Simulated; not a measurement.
# Structure of EuSi₂

EuSi₂, tetragonal, space group I4₁/amd (No. 141); a = 4.252 Å and c = 13.693 Å. The picture shows the structure after relaxing cell and atoms with PBE.

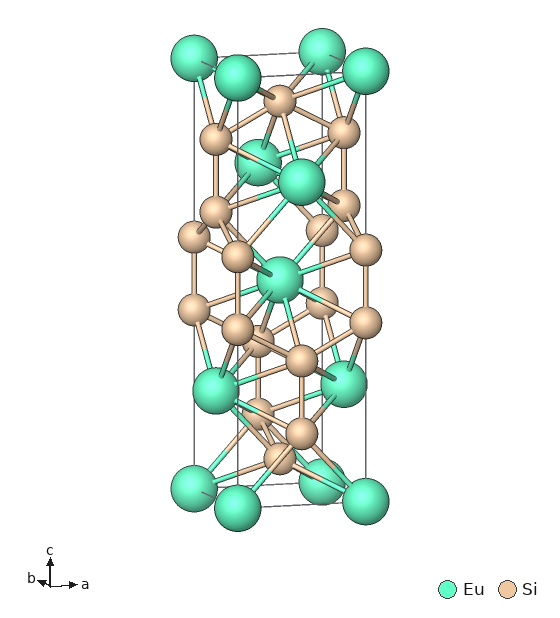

The picture shows more atoms than one cell owns: a corner is shared by eight cells, an edge by four and a face by two. That gives:

| element | place | drawn | share of each | atoms |
| --- | --- | --- | --- | --- |
| Eu | at a corner | 8 | 1/8 | 1 |
| Eu | on a face | 4 | 1/2 | 2 |
| Eu | inside | 1 | 1 | 1 |
| Si | on an edge | 8 | 1/4 | 2 |
| Si | on a face | 8 | 1/2 | 4 |
| Si | inside | 2 | 1 | 2 |

So the cell holds 4 Eu and 8 Si, which is four formula units of EuSi₂.

Its volume is 247.60 Å³ and the atoms in it weigh 832.54 u, so the density is 832.54 × 1.6605 / 247.60 = 5.58 g/cm³.

The structure is taken as given: this run doesn't tell whether it is the form that the compound takes at room conditions.

The run (cell relaxation, PBE, spin-polarised, EuSi2, 6 atoms, k-mesh 13×13×13, cutoff 420 eV) took 8.3 min on 1 thread of Arm Neoverse V2, shared host.
